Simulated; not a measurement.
## YTe: elastic-constant calculation

- system: YTe (Fm-3m, 2 atoms in the cell)
- method: DFT, PBEsol, PAW with the program's default frozen-core files, scalar-relativistic; elastic constants from stresses of strained cells, no spin polarisation

The structure derives from an entry of the Crystallography Open Database. It belongs to a series of runs on one base structure; here: under 15 GPa.

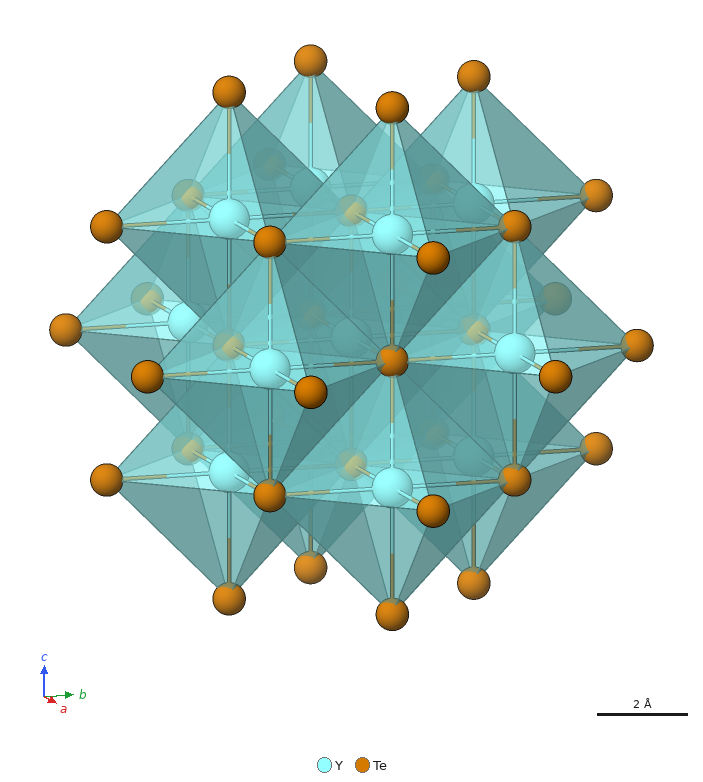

The structure as given in the input (polyhedral view of the cell 4 times as large as that of the calculation, set on its symmetry axes, seen slightly off an axis; polyhedra are completed across the faces of the cell).

Input:
```yaml
crystal:
  lattice:
    - [0.0, 2.88640950921, 2.88640950921]
    - [2.88640950921, 0.0, 2.88640950921]
    - [2.88640950921, 2.88640950921, 0.0]
  atoms:
    - { symbol: "Y", position: [0.5, 0.5, 0.5] }
    - { symbol: Te, position: [0.0, 0.0, 0.0] }
kpoints:
  mp_grid: { grid: [14, 14, 14] }
scf:
  occupations: { method: fermi_dirac, width: 0.08 }
hamiltonian:
  xc: pbesol
  pseudopotentials: { kind: paw }
elastic:
  mode: relaxed_ion
  stencil: two_point
  amplitude: 0.005
```

Run on 1 thread of Intel Xeon (Sapphire Rapids), 64 GiB of memory available, shared host.

Run as:
```bash
dft run input.yaml --threads 1 --pin off --max-ram 3072MiB --backend cpu --events-out ev --progress --plain --runs-dir out
```

Log:
```
Engine: dft, x86_64-unknown-linux-gnu
Pseudopotentials: kind: paw
Pseudopotential: Y, paw, valence charge 11, recommended cutoff 420 eV (normal), Y.paw
Pseudopotential: Te, paw, valence charge 16, recommended cutoff 420 eV (normal), Te.paw
Functional definition: PBEsol
  exchange = pbesol_x
  correlation = pbesol_c
Crystal: 2 atoms, lattice volume = 48.095 Å³
Basis set: ecut = 420 eV, 941 PW (Γ), exchange–correlation on 60×60×60 points (8 copies of the dense FFT grid, shifted against one another)
Bands: 18, of which v1, the nominal top of the filled ones, is band 14 counted from 1 (13 counted from 0)
Symmetry: 48 space group operations
Space group: Fm-3m (ITA 225), of the structure as read, at distance tolerance 3.6e-5 Å
k-points: 104 of 2744
Non-local potential: Y, projectors of the file, l = 0: 3, l = 1: 2, l = 2: 2, l = 3: 1
Non-local potential: Te, projectors of the file, l = 0: 2, l = 1: 2, l = 2: 2, l = 3: 2
PAW form: soft (Blöchl's): semilocal exchange-correlation on the pseudo side does not see the compensation charge
PAW frozen core: Y, regenerated for the run's functional, and the local potential with it (the file was generated under x = pbe(κ = 0.804, μ = 0.2195149727645171), c = pbe(β = 0.06672455060314922))
PAW frozen core: Te, regenerated for the run's functional, and the local potential with it (the file was generated under x = pbe(κ = 0.804, μ = 0.2195149727645171), c = pbe(β = 0.06672455060314922))
PAW one-centre angular grid: Y, 590 points (default); XC on 64 Gauss nodes
PAW one-centre angular grid: Te, 590 points (default); XC on 64 Gauss nodes
Initial density: superposition of atomic densities (neutral atoms: chi_scale 0, normalization atom), corrected by the library's trained network
Initial wavefunctions: pseudopotential atomic-orbital guess
Functional: x = pbesol(κ = 0.804, μ = 0.12345679012345678), c = pbesol(β = 0.046)
SCF iter   1: F=—  HF=-10699.024736 eV  |F-HF|=—  |Δ(HF+E_count)|=         —  Δρ=2.84e-3  dr2=4.33e-3  ethr=1.77e-3  ⟨swp⟩=6.2  Hψ=21889  notcnv=0  defer=16
automatic band count: the SCF goes on with 22 bands, as 18 were too few: the levels above may hold too much charge
preconditioner: auto → Kerker (q_TF=auto, 2.478 Å⁻¹)  [metal: Δε(μ)=0.009 eV  Ē_g=10.764 eV  σ=0.080 eV  W_gap=0.03  n_scr=14 (ndim 8)  ℏωp=16.1 eV  f_vac=0.000  D(μ)=1.05/eV (n_scr^D=8)]
SCF iter   2: F=—  HF=-10699.022414 eV  |F-HF|=—  |Δ(HF+E_count)|=   2.32e-3  Δρ=1.81e-3  dr2=1.93e-3  ethr=1.60e-5  ⟨swp⟩=2.0  Hψ=3536  notcnv=0  defer=17
SCF iter   3: F=—  HF=-10699.021893 eV  |F-HF|=—  |Δ(HF+E_count)|=   5.20e-4  Δρ=3.97e-4  dr2=6.13e-5  ethr=7.13e-6  ⟨swp⟩=2.0  Hψ=3389  notcnv=0  defer=17
SCF iter   4: F=—  HF=-10699.021885 eV  |F-HF|=—  |Δ(HF+E_count)|=   7.72e-6  Δρ=3.52e-4  dr2=6.34e-5  ethr=2.27e-7  ⟨swp⟩=2.0  Hψ=3413  notcnv=0  defer=17
SCF iter   5: F=—  HF=-10699.021841 eV  |F-HF|=—  |Δ(HF+E_count)|=   4.47e-5  Δρ=1.03e-4  dr2=5.27e-6  ethr=2.27e-7  ⟨swp⟩=2.0  Hψ=3346  notcnv=0  defer=17
SCF iter   6: F=—  HF=-10699.021838 eV  |F-HF|=—  |Δ(HF+E_count)|=   3.14e-6  Δρ=2.15e-5  dr2=2.08e-7  ethr=1.95e-8  ⟨swp⟩=2.0  Hψ=3361  notcnv=0  defer=17
SCF iter   7: F=—  HF=-10699.021837 eV  |F-HF|=—  |Δ(HF+E_count)|=   7.59e-7  Δρ=2.48e-6  dr2=2.56e-9  ethr=7.71e-10  ⟨swp⟩=2.0  Hψ=3419  notcnv=0  defer=17
SCF iter   8: F=—  HF=-10699.021837 eV  |F-HF|=—  |Δ(HF+E_count)|=   1.61e-9  Δρ=3.92e-7  dr2=5.77e-11  ethr=9.48e-12  ⟨swp⟩=2.0  Hψ=3438  notcnv=0  defer=17
SCF iter   9: F=—  HF=-10699.021837 eV  |F-HF|=—  |Δ(HF+E_count)|=  2.18e-11  Δρ=1.07e-7  dr2=4.32e-12  ethr=2.14e-13 (applied; sched 1.00e-12)  ⟨swp⟩=2.4  Hψ=3572  notcnv=0  defer=38
SCF iter  10: F=-10699.021837 eV  HF=-10699.021837 eV  |F-HF|=3.64e-12  |Δ(HF+E_count)|=  3.64e-12  Δρ=6.91e-9  dr2=1.58e-14  ethr=1.00e-12  ⟨swp⟩=7.4  Hψ=11229  notcnv=0
SCF 1 converged in 10 iterations: F = -10699.021837 eV  dr2 = 1.58e-14
  greatest PAW one-centre occupation: 0.998 electrons in one spin orbital (limit 2), on the Te atom at site 1 (counted from 0), in its partial waves of l = 2
Crystal: 2 atoms, lattice volume = 47.855 Å³
Bands: 22, of which v1, the nominal top of the filled ones, is band 14 counted from 1 (13 counted from 0)
Symmetry: 16 space group operations
k-points: 244 of 2744
Initial density: handed on by an earlier stage of this run
Initial wavefunctions: those handed on with the density
iter 1 solved again at ethr=5.53e-7 eV; its pass at ethr=3.10e-3 eV (dr2=1.49e-4 eV) is discarded
SCF iter   1: F=—  HF=-10698.998174 eV  |F-HF|=—  |Δ(HF+E_count)|=         —  Δρ=5.80e-4  dr2=2.80e-4  ethr=5.53e-7  ⟨swp⟩=3.1  Hψ=29339  notcnv=0  defer=464
eigensolver tolerance schedule calibrated: the retry pair's looser diagonalisation under-reported the residual by θ = 0.47 (0.12/decade); ethr = c·dr2/N_el runs at the constant in force after the calibration composes with the one it found (an armed cap, an earlier calibration), c = 6.4e-2
preconditioner: auto → Kerker (q_TF=auto, 2.480 Å⁻¹)  [metal: Δε(μ)=0.007 eV  Ē_g=10.801 eV  σ=0.080 eV  W_gap=0.02  n_scr=14 (ndim 8)  ℏωp=16.1 eV  f_vac=0.000  D(μ)=1.05/eV (n_scr^D=8)]
SCF iter   2: F=—  HF=-10698.998106 eV  |F-HF|=—  |Δ(HF+E_count)|=   6.82e-5  Δρ=3.66e-4  dr2=1.14e-4  ethr=5.53e-7  ⟨swp⟩=1.3  Hψ=5197  notcnv=0  defer=464
SCF iter   3: F=—  HF=-10698.998060 eV  |F-HF|=—  |Δ(HF+E_count)|=   4.59e-5  Δρ=5.18e-5  dr2=1.14e-6  ethr=2.72e-7  ⟨swp⟩=2.1  Hψ=6272  notcnv=0  defer=464
SCF iter   4: F=—  HF=-10698.998059 eV  |F-HF|=—  |Δ(HF+E_count)|=   4.45e-7  Δρ=1.74e-5  dr2=1.31e-7  ethr=2.72e-9  ⟨swp⟩=2.0  Hψ=7872  notcnv=0  defer=464
SCF iter   5: F=—  HF=-10698.998059 eV  |F-HF|=—  |Δ(HF+E_count)|=   6.17e-9  Δρ=3.56e-6  dr2=5.92e-9  ethr=3.14e-10  ⟨swp⟩=3.0  Hψ=8044  notcnv=0  defer=464
SCF iter   6: F=—  HF=-10698.998059 eV  |F-HF|=—  |Δ(HF+E_count)|=  1.82e-11  Δρ=6.87e-7  dr2=1.69e-10  ethr=1.41e-11  ⟨swp⟩=2.1  Hψ=5742  notcnv=0  defer=464
SCF iter   7: F=—  HF=-10698.998059 eV  |F-HF|=—  |Δ(HF+E_count)|=  3.64e-11  Δρ=1.30e-7  dr2=7.33e-12  ethr=4.04e-13 (applied; sched 1.00e-12)  ⟨swp⟩=2.2  Hψ=6743  notcnv=0  defer=477
SCF iter   8: F=—  HF=-10698.998059 eV  |F-HF|=—  |Δ(HF+E_count)|=    0.00e0  Δρ=2.16e-8  dr2=2.40e-13  ethr=1.75e-14 (applied; sched 1.00e-12)  ⟨swp⟩=2.5  Hψ=7970  notcnv=0  defer=478
SCF iter   9: F=-10698.998059 eV  HF=-10698.998059 eV  |F-HF|=3.64e-12  |Δ(HF+E_count)|=  3.64e-12  Δρ=5.10e-9  dr2=1.57e-14  ethr=1.00e-12  ⟨swp⟩=4.0  Hψ=15050  notcnv=0
SCF 2 converged in 9 iterations: F = -10698.998059 eV  dr2 = 1.57e-14
Crystal: 2 atoms, lattice volume = 48.336 Å³
iter 1 solved again at ethr=1.09e-9 eV; its pass at ethr=3.10e-3 eV (dr2=2.95e-7 eV) is discarded
SCF iter   1: F=—  HF=-10699.043095 eV  |F-HF|=—  |Δ(HF+E_count)|=         —  Δρ=1.42e-4  dr2=3.01e-7  ethr=1.09e-9  ⟨swp⟩=2.1  Hψ=27122  notcnv=0  defer=450
preconditioner: auto → Kerker (q_TF=auto, 2.476 Å⁻¹)  [metal: Δε(μ)=0.004 eV  Ē_g=10.737 eV  σ=0.080 eV  W_gap=0.01  n_scr=14 (ndim 8)  ℏωp=16.0 eV  f_vac=0.000  D(μ)=1.05/eV (n_scr^D=8)]
SCF iter   2: F=—  HF=-10699.043103 eV  |F-HF|=—  |Δ(HF+E_count)|=   7.38e-6  Δρ=7.23e-5  dr2=9.60e-8  ethr=1.09e-9  ⟨swp⟩=1.0  Hψ=4899  notcnv=0  defer=450
SCF iter   3: F=—  HF=-10699.043105 eV  |F-HF|=—  |Δ(HF+E_count)|=   2.62e-6  Δρ=3.12e-6  dr2=2.09e-9  ethr=3.55e-10  ⟨swp⟩=1.1  Hψ=5044  notcnv=0  defer=450
SCF iter   4: F=—  HF=-10699.043105 eV  |F-HF|=—  |Δ(HF+E_count)|=   3.19e-9  Δρ=2.40e-7  dr2=2.01e-11  ethr=7.74e-12  ⟨swp⟩=2.0  Hψ=6501  notcnv=0  defer=450
SCF iter   5: F=—  HF=-10699.043105 eV  |F-HF|=—  |Δ(HF+E_count)|=  5.46e-12  Δρ=7.57e-8  dr2=2.62e-12  ethr=7.44e-14 (applied; sched 1.00e-12)  ⟨swp⟩=2.0  Hψ=6870  notcnv=0  defer=469
SCF iter   6: F=-10699.043105 eV  HF=-10699.043105 eV  |F-HF|=1.82e-12  |Δ(HF+E_count)|=  3.64e-12  Δρ=1.19e-8  dr2=5.13e-14  ethr=1.00e-12  ⟨swp⟩=3.7  Hψ=19713  notcnv=0
SCF 3 converged in 6 iterations: F = -10699.043105 eV  dr2 = 5.13e-14
Symmetry: 8 space group operations
k-points: 428 of 2744
iter 1 solved again at ethr=9.66e-8 eV; its pass at ethr=3.10e-3 eV (dr2=2.61e-5 eV) is discarded
SCF iter   1: F=—  HF=-10699.021797 eV  |F-HF|=—  |Δ(HF+E_count)|=         —  Δρ=1.63e-4  dr2=1.67e-5  ethr=9.66e-8  ⟨swp⟩=3.1  Hψ=51507  notcnv=0  defer=809
preconditioner: auto → Kerker (q_TF=auto, 2.478 Å⁻¹)  [metal: Δε(μ)=0.003 eV  Ē_g=10.770 eV  σ=0.080 eV  W_gap=0.01  n_scr=14 (ndim 8)  ℏωp=16.1 eV  f_vac=0.000  D(μ)=1.05/eV (n_scr^D=8)]
SCF iter   2: F=—  HF=-10699.021793 eV  |F-HF|=—  |Δ(HF+E_count)|=   4.53e-6  Δρ=1.02e-4  dr2=7.35e-6  ethr=6.18e-8  ⟨swp⟩=1.0  Hψ=8579  notcnv=0  defer=809
SCF iter   3: F=—  HF=-10699.021790 eV  |F-HF|=—  |Δ(HF+E_count)|=   2.45e-6  Δρ=1.39e-5  dr2=7.00e-8  ethr=2.72e-8  ⟨swp⟩=2.0  Hψ=10534  notcnv=0  defer=809
SCF iter   4: F=—  HF=-10699.021791 eV  |F-HF|=—  |Δ(HF+E_count)|=   7.22e-7  Δρ=2.71e-6  dr2=7.05e-9  ethr=2.59e-10  ⟨swp⟩=2.1  Hψ=10903  notcnv=0  defer=809
SCF iter   5: F=—  HF=-10699.021791 eV  |F-HF|=—  |Δ(HF+E_count)|=   1.76e-9  Δρ=5.20e-7  dr2=7.63e-11  ethr=2.61e-11  ⟨swp⟩=2.0  Hψ=10516  notcnv=0  defer=809
SCF iter   6: F=—  HF=-10699.021791 eV  |F-HF|=—  |Δ(HF+E_count)|=  6.37e-11  Δρ=1.25e-7  dr2=5.25e-12  ethr=2.83e-13 (applied; sched 1.00e-12)  ⟨swp⟩=2.3  Hψ=14173  notcnv=0  defer=837
SCF iter   7: F=—  HF=-10699.021791 eV  |F-HF|=—  |Δ(HF+E_count)|=  1.82e-12  Δρ=2.84e-8  dr2=2.79e-13  ethr=1.94e-14 (applied; sched 1.00e-12)  ⟨swp⟩=2.0  Hψ=13911  notcnv=0  defer=837
SCF iter   8: F=-10699.021791 eV  HF=-10699.021791 eV  |F-HF|=1.82e-12  |Δ(HF+E_count)|=  1.82e-12  Δρ=6.02e-9  dr2=1.37e-14  ethr=1.00e-12  ⟨swp⟩=4.6  Hψ=26624  notcnv=0
SCF 4 converged in 8 iterations: F = -10699.021791 eV  dr2 = 1.37e-14
iter 1 solved again at ethr=3.66e-10 eV; its pass at ethr=3.10e-3 eV (dr2=9.88e-8 eV) is discarded
SCF iter   1: F=—  HF=-10699.021787 eV  |F-HF|=—  |Δ(HF+E_count)|=         —  Δρ=9.88e-5  dr2=9.87e-8  ethr=3.66e-10  ⟨swp⟩=2.1  Hψ=47369  notcnv=0  defer=801
preconditioner: auto → Kerker (q_TF=auto, 2.478 Å⁻¹)  [metal: Δε(μ)=0.002 eV  Ē_g=10.770 eV  σ=0.080 eV  W_gap=0.01  n_scr=14 (ndim 8)  ℏωp=16.1 eV  f_vac=0.000  D(μ)=1.05/eV (n_scr^D=8)]
SCF iter   2: F=—  HF=-10699.021790 eV  |F-HF|=—  |Δ(HF+E_count)|=   2.96e-6  Δρ=5.01e-5  dr2=2.55e-8  ethr=3.66e-10  ⟨swp⟩=1.0  Hψ=8579  notcnv=0  defer=801
SCF iter   3: F=—  HF=-10699.021791 eV  |F-HF|=—  |Δ(HF+E_count)|=   1.13e-6  Δρ=2.66e-7  dr2=3.55e-11  ethr=9.45e-11  ⟨swp⟩=1.0  Hψ=8579  notcnv=0  defer=801
SCF iter   4: F=—  HF=-10699.021791 eV  |F-HF|=—  |Δ(HF+E_count)|=  3.64e-12  Δρ=1.04e-7  dr2=5.91e-12  ethr=1.31e-13 (applied; sched 1.00e-12)  ⟨swp⟩=2.1  Hψ=11885  notcnv=0  defer=837
SCF iter   5: F=—  HF=-10699.021791 eV  |F-HF|=—  |Δ(HF+E_count)|=  1.82e-12  Δρ=1.75e-8  dr2=1.86e-13  ethr=2.19e-14 (applied; sched 1.00e-12)  ⟨swp⟩=2.3  Hψ=13399  notcnv=0  defer=837
SCF iter   6: F=-10699.021791 eV  HF=-10699.021791 eV  |F-HF|=1.82e-12  |Δ(HF+E_count)|=  1.82e-12  Δρ=6.61e-9  dr2=1.86e-14  ethr=1.00e-12  ⟨swp⟩=4.2  Hψ=26327  notcnv=0
SCF 5 converged in 6 iterations: F = -10699.021791 eV  dr2 = 1.86e-14
SCF converged after 10 iterations
Free energy (F): -10699.021837 eV
Harris-Foulkes:  -10699.021837 eV  (|F-HF|=3.64e-12)
Internal energy: -10699.000506 eV  (E = F + TS)
E sigma→0 (E₀):  -10699.011172 eV
Entropy (-TS):   -0.021330 eV (-10.665 meV/atom)
Fermi energy:    14.582447 eV
--- Per-component energies (eV) ---
  E_band       = -264.336637
  E_kinetic    = 496.283284
  E_local      = -1534.172211  (includes V_loc(G=0)·N_el)
  E_nonlocal   = -255.081720
  E_hartree    = 887.204735
  E_xc         = -300.192991
  E_vxc        = -309.226913  (∫ρ·V_xc dr)
  E_paw        = -7359.393734  (= ΣΔE_a)
  E_vpaw       = -436.548406  (= ΣTr[D̂ρ^β])
  E_aug_tail   = -0.000144  (compensation charges beyond the density's cutoff)
  E_ewald      = -2634.171312
  E_core_change = 0.523588  (= ΣΔE_core)
  E_smearing   = -0.021330  (= −TS)
  E_closure    = -0.000000  (closes the sum)
  Σ components = -10699.021837   (vs F -10699.021837, Δ=0.00e0)
--- Forces (eV/Å), atoms counted from 1 ---
  atom   1  Y      0.00000000    -0.00000000     0.00000000
  atom   2  Te    -0.00000000    -0.00000000    -0.00000000
  max |Σ_I F_I| component: 3.06e-29 eV/Å
--- Stress (GPa, compression-positive) ---
       14.991693       0.000000      -0.000000
        0.000000      14.991693      -0.000000
       -0.000000       0.000000      14.991693
  P = ⅓ Tr σ = 14.9917 GPa (149.917 kbar)
--- Band table (eV; the first three rows and the last of 104) ---
  k-point 0: bands = ["-28.5299", "-23.2839", "-23.2839", "-23.2411", "-23.2411", "-23.2411", "-8.6210", "-8.6210", "-8.6210", "0.7404", "12.6666", "12.6666", "12.6666", "14.1864", "14.1864", "14.1864", "15.0329", "15.0329", "17.4223", "19.7613", "26.5319", "26.5319"]
  k-point 1: bands = ["-28.5291", "-23.2840", "-23.2840", "-23.2410", "-23.2410", "-23.2410", "-8.6372", "-8.6210", "-8.6210", "0.8075", "12.1516", "12.3586", "12.3586", "14.3094", "14.3094", "14.3876", "15.3996", "15.3996", "17.7696", "19.9922", "25.3670", "25.8858"]
  k-point 2: bands = ["-28.5267", "-23.2843", "-23.2843", "-23.2409", "-23.2406", "-23.2406", "-8.6820", "-8.6208", "-8.6208", "1.0013", "11.1678", "11.7772", "11.7772", "14.5671", "14.5671", "14.6139", "16.2608", "16.2608", "18.6202", "20.6115", "24.1264", "24.8641"]
  k-point 103: bands = ["-28.5118", "-23.2840", "-23.2755", "-23.2401", "-23.2387", "-23.2361", "-8.7893", "-8.7598", "-8.7154", "2.0778", "9.5896", "9.7831", "9.8926", "14.9813", "16.1091", "16.6354", "17.7545", "18.1035", "21.3708", "22.4786", "22.8428", "23.3837"]
--- Elastic constants: 2 strain directions × 2 members + reference (group order 48) ---
  dense FFT box of the reference and of every strained cell: 30×30×30
  strains applied: 11, 23; error gains: componentwise 1.00 (the most a stress slope's error grows in a printed constant), spectral 1.73 (1 for all six strains in a standard setting)
  C = ∂σ_k/∂η_j (tension-positive GPa; Voigt order 11 22 33 23 13 12):
       334.543     24.737     24.737      0.000     -0.000     -0.000
        24.737    334.543     24.737     -0.000     -0.000     -0.000
        24.737     24.737    334.543     -0.000     -0.000      0.000
         0.000     -0.000     -0.000      4.771      0.000     -0.000
        -0.000      0.000      0.000      0.000      4.771      0.000
         0.000     -0.000      0.000      0.000      0.000      4.771
  reference stress σ⁰ (GPa):    -14.992    -14.992    -14.992     -0.000      0.000     -0.000
  C* (energy form; C + prestress term) asymmetry max|C*_kj − C*_jk| = 1.776e-14 GPa — a small one proves nothing (zero by symmetry where the batch's group is 432, −43m or m−3m); a large one is finite-difference/SCF noise where every solve meets its electron count
  moduli (Voigt/Reuss/Hill, GPa): K = 128.01/128.01/128.01   G = 64.82/7.79/36.31   E = 99.51   ν = 0.370
  mechanically stable: yes (min eigenvalue of sym C = 4.77 GPa)
  strain η (Voigt 11):  stress-route row diagonal C_11 = 334.54 GPa, energy-path curvature d²(F+E_count+ΔE)/dδ²/Ω₀ = 334.46 GPa
         δ    σ_11 (GPa)             F (eV)   n_scf  n_hpsi   n_pw
    -5.000e-3     -16.7075      -10698.9980593       9   96121    950   relax 0 steps, max|allowed force component| 1.58e-29 eV/Å
     5.000e-3     -13.3621      -10699.0431052       6   74047    962   relax 0 steps, max|allowed force component| 3.39e-29 eV/Å
  strain η (Voigt 23):  stress-route row diagonal C_44 = 4.77 GPa, energy-path curvature d²(F+E_count+ΔE)/dδ²/Ω₀ = 12.23 GPa
         δ    σ_23 (GPa)             F (eV)   n_scf  n_hpsi   n_pw
    -5.000e-3      -0.0239      -10699.0217911       8  153581    956   relax 0 steps, max|allowed force component| 1.18e-29 eV/Å
     5.000e-3       0.0239      -10699.0217911       6  122962    956   relax 0 steps, max|allowed force component| 6.11e-30 eV/Å
```

File elastic.tsv:
```
# convention: tension-positive GPa; Voigt order 11 22 33 23 13 12; engineering shear strains; stresses and constants hold the Pulay correction, whose part of sigma0, of c and of each member's stress the lines and columns named pulay_correction_..._gpa give (of
# sigma0_gpa = -1.4991692909e1 -1.4991692909e1 -1.4991692909e1 -4.6322223661e-17 4.6322223661e-17 -1.3896667098e-16
# pulay_correction_sigma0_gpa = -2.0960690558e-2 -2.0960690558e-2 -2.0960690558e-2 -1.1044078746e-21 7.0682103975e-22 -0.0000000000e0
# c_energy_asymmetry_gpa = 1.7763568394e-14
# group_order = 48
# error_gain_componentwise = 1.0000000000e0	error_gain_spectral = 1.7320508076e0
# k_voigt_gpa = 1.2800561834e2	k_reuss_gpa = 1.2800561834e2	k_hill_gpa = 1.2800561834e2
# g_voigt_gpa = 6.4823897185e1	g_reuss_gpa = 7.7918351280e0	g_hill_gpa = 3.6307866157e1
# youngs_gpa = 9.9514721867e1	poisson = 3.7042922652e-1
# min_eigenvalue_gpa = 4.7710981516e0	stable = true
# k	c_k1_gpa	c_k2_gpa	c_k3_gpa	c_k4_gpa	c_k5_gpa	c_k6_gpa	c_energy_k1_gpa	c_energy_k2_gpa	c_energy_k3_gpa	c_energy_k4_gpa	c_energy_k5_gpa	c_energy_k6_gpa	pulay_correction_c_k1_gpa	pulay_correction_c_k2_gpa	pulay_correction_c_k3_gpa	pulay_correction_c_k4_gpa	pu
```

Results in brief:

```json
{"quantity": "outcome", "value": "converged"}
{"quantity": "space group (tolerance 0.01 Å)", "value": "Fm-3m (225)"}
{"quantity": "electrons treated", "value": "27"}
{"quantity": "free energy", "value": "−10699.0218 eV"}
{"quantity": "Fermi energy", "value": "14.582 eV"}
{"quantity": "pressure", "value": "14.99 GPa"}
{"quantity": "largest force (length of the vector)", "value": "under 0.001 eV/Å"}
{"quantity": "wall time", "value": "53 s"}
{"quantity": "peak memory", "value": "0.7 GiB"}
```

Remarks:

The cell is under a pressure of 15.0 GPa at this level, so it is not at its equilibrium volume.
